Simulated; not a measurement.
RbScS2 (R-3m): least direct gap against volume

The cell of RbScS2 (R-3m) is scaled evenly and the response computed anew at each volume, on one mesh. The atoms keep their fractional positions.

Cell: a, b, c = 7.869, 7.869, 7.869 Å (primitive vectors), 4 atoms.

Method: PBE, independent particles, k-mesh 8×8×8 with interpolation inside its cells, Gaussian parameter 0.1 eV.

Launch of the response step: `dft run input.yaml --threads 4 --pin off --max-ram 8192MiB --backend cpu --events-out ev --progress --plain --runs-dir out`. The series took 8.5 min in all, on 4 threads of Intel(R) Xeon(R) Processor @ 2.50GHz (Skylake/Cascade Lake), with other jobs on the host.

| V/V₀ | V (Å³, primitive cell) | least direct gap (eV) |
| --- | --- | --- |
| 0.94 | 90.18 | 2.5240 |
| 0.96 | 92.10 | 2.5124 |
| 0.98 | 94.01 | 2.4985 |
| 1.00 | 95.93 | 2.4826 |
| 1.02 | 97.85 | 2.4649 |
| 1.04 | 99.77 | 2.4456 |
| 1.06 | 101.69 | ? |

For small changes the quantity should be close to linear in ln V.

Working, on the rows shown:

| x = ln(V/V₀) | y = least direct gap |
| --- | --- |
| -0.0618754 | 2.524 |
| -0.040822 | 2.5124 |
| -0.0202027 | 2.4985 |
| 0 | 2.4826 |
| 0.0198026 | 2.4649 |
| 0.0392207 | 2.4456 |

Means: x̄ = -0.010646, ȳ = 2.488. Σ(x − x̄)(y − ȳ) = -0.005556, Σ(x − x̄)² = 0.007154. Slope = -0.005556 / 0.007154 = -0.7767; intercept = ȳ − slope · x̄ = 2.4797. The line misses the rows shown by up to 0.0038 eV, in a bent pattern, so a parabola y = c₀ + c₁x + c₂x² is fitted. The sums Σx = -0.063876765, Σx² = 0.0078335586, Σx³ = -0.00024506967, Σx⁴ = 2.0121541e-05, Σy = 14.928, Σxy = -0.16448149 and Σx²y = 0.019598388 in the three normal equations give c₀ = 2.4826, c₁ = -0.8385, c₂ = -2.736; the parabola misses the rows by at most 8.4e-05 eV.

Problem. Predict the last column of the withheld row from the fit.

Solution. At x = 0.058269 the parabola gives y = 2.4245 eV. The run gave 2.4249 eV, so the extrapolation is off by 0.00041 eV, 0.4 % of the range in the table.

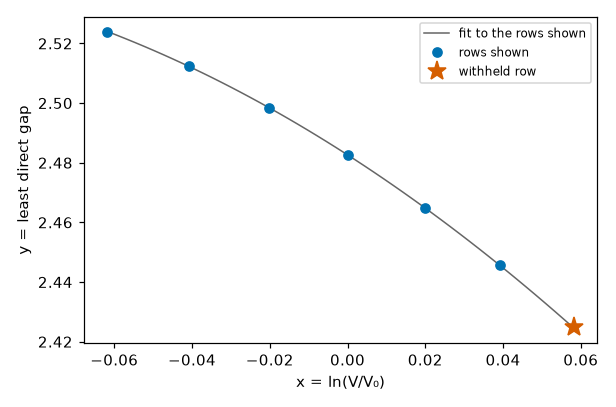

Between the rows on either side of x = 0 the slope is (2.4649 − 2.4985) / (0.019803 − (-0.020203)) = -0.8399. That is a volume deformation potential of -0.8 eV: the least direct gap on this mesh widens by 8 meV for each per cent of compression. PBE gaps are as a rule too small. Spin-orbit coupling is left out.
